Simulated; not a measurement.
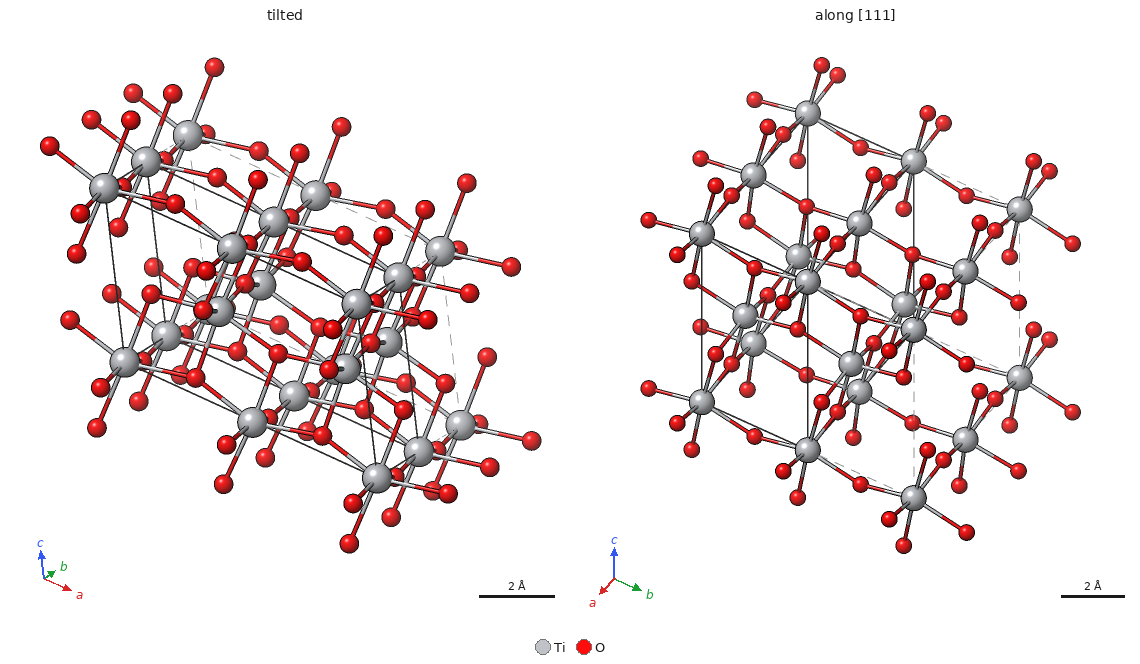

Crystal structure, ball-and-stick style, seen slightly off an axis and along [111]. The solid frame is a single unit cell within a 1×2×1 block. A few atoms beyond the faces are included. Cell: a = 7.655 Å, b = 3.827 Å, c = 5.472 Å, α = 109.89°, β = 109.89°, γ = 90.01°.

It has the composition TiO2. The space group is P1: only translations remain. It is a distorted form of a body-centred tetragonal structure, space group I4_1/amd (No. 141) within 0.45 Å: anatase. In the cell are 4 Ti, 8 O, which makes 4 formula units. Each Ti has six O at about 1.9 to 2.1 Å. The O atoms are each bonded to three Ti at about 1.9 to 2.1 Å. Not all metal-metal contacts are counted. The bonds build a three-dimensional framework.

The structure was taken from a structure listed in the Materials Project. Earlier steps of the study, as a rule a relaxation of our own, may have changed the cell and positions, so they can lie some per cent off the listed ones. It was set up as input for a calculation with the program.

Timing: a run of the LDA single point behind this (12 atoms in its input) was stopped at its time limit after 20 min of wall time on one thread of Arm Neoverse V1, with a peak memory of 0.48 GiB. The host was shared, so the time is rough. The program was a development build.
